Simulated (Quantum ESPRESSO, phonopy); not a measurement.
# TePb: pressure against volume, fitted and tested on a withheld row

System: TePb, 1 Te and 1 Pb in the cell, space group Fm-3m. From the study “Grüneisen parameters and expansion of TePb (Fm-3m)”.

Method: DFT PBE+D3(BJ), scalar-relativistic, plane waves, GBRV ultrasoft pseudopotentials (Quantum ESPRESSO 7.5). Settings shared by all rows: cutoff 40 Ry. The supercell is 7.6 Å across at its narrowest and was not tested against a larger one: only its own wavevectors are exact, and acoustic branches between them, with the entropy at low temperature, can be off.

Computed values, one withheld:

```csv
volume (Å³/atom),pressure (GPa)
32.723,?
33.229,0.686
33.735,0.008
34.241,-0.608
34.747,-1.154
35.422,-1.718
```

Fit the rows given and predict the pressure at volume = 32.723 Å³/atom.

**Law.** The bulk modulus is B = −dP/d ln V, and it changes with volume, so the pressure is fitted as a parabola in u = ln(V/34.241). In symbols, P = c0 + c1 u + c2 u², with pressure in GPa.

**Fit.** Least squares on 5 rows gives c0 = -0.6121, c1 = -38.4476 and c2 = 167.432.

```csv
volume (Å³/atom),u,computed,fit,computed − fit
33.229,-0.030001,0.686,0.6921,-0.0061
33.735,-0.014888,0.008,-0.0026,0.0106
34.241,0,-0.608,-0.6121,0.0041
34.747,0.014669,-1.154,-1.1401,-0.0139
35.422,0.033909,-1.718,-1.7233,0.0053
```

At V = 34.241, where u = 0, the slope gives B = −dP/d ln V = 38.4 GPa. The fit crosses zero pressure at u = -0.0149, V = 33.73 Å³/atom.

**Prediction.** At volume = 32.723 Å³/atom, u = -0.045346, so the law predicts 1.4756 GPa. The computed value is 1.426 GPa, 0.0496 below the prediction (3.4 % of it). The row lies beyond the fitted rows, so this is an extrapolation. The miss is 5.6 times the rms residual of the fit, 0.0088.

So the prediction fails: the law follows the fitted rows but not this one.

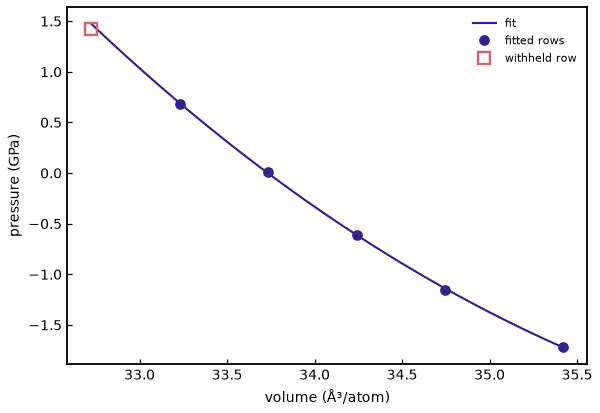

The rows, the fitted law and the withheld row.

Measured cost of this study's runs, whether or not they are used above (PBE+D3(BJ), TePb, cutoff 40 Ry), on shared hosts:

| program | run | atoms | k-mesh | supercell | hardware | runs | wall time |
| --- | --- | --- | --- | --- | --- | --- | --- |
| Quantum ESPRESSO's pw.x | SCF | 2 | 6×6×6 | – | 8 MPI ranks of Arm Neoverse N1 | 1 | 4.2 s |
| Quantum ESPRESSO's pw.x | cell relaxation | 2 | 8×8×8 | – | 8 MPI ranks of Arm Neoverse N1 | 1 | 23 s |
| Quantum ESPRESSO's pw.x | SCF | 2 | 8×8×8 | – | 8 MPI ranks of Arm Neoverse N1 | 6 | 8.4 to 10 s each |
| Quantum ESPRESSO's d3hess.x | Hessian of the dispersion term | 2 | 8×8×8 | – | 1 thread of Arm Neoverse N1 | 5 | 2.4 to 2.5 s each |
| Quantum ESPRESSO's ph.x | phonons by linear response | 2 | 8×8×8 | – | 8 MPI ranks of Arm Neoverse N1 | 6 | 2.4 to 2.5 min each |
| Quantum ESPRESSO's pw.x | SCF | 16 in the unit cell | 3×3×3 | 2×2×2 | 4 MPI ranks of Arm Neoverse N1 | 7 | 5.9 to 6.9 min each |

Each time is that of one step. Some steps read the files of earlier runs, which need not all be listed here.

[Logs are printed without paths, hosts, clocks, repeated set-up lines and the standing remarks that a program may print on its own settings, such as how far it seeks lower states.]

[Hosts, paths, dates, database ids (printed as entryN), source tags and the programs' standing remarks are cut or masked in the printed files.]

[A step with changed settings may run another functional than the one named; its input shows which.]
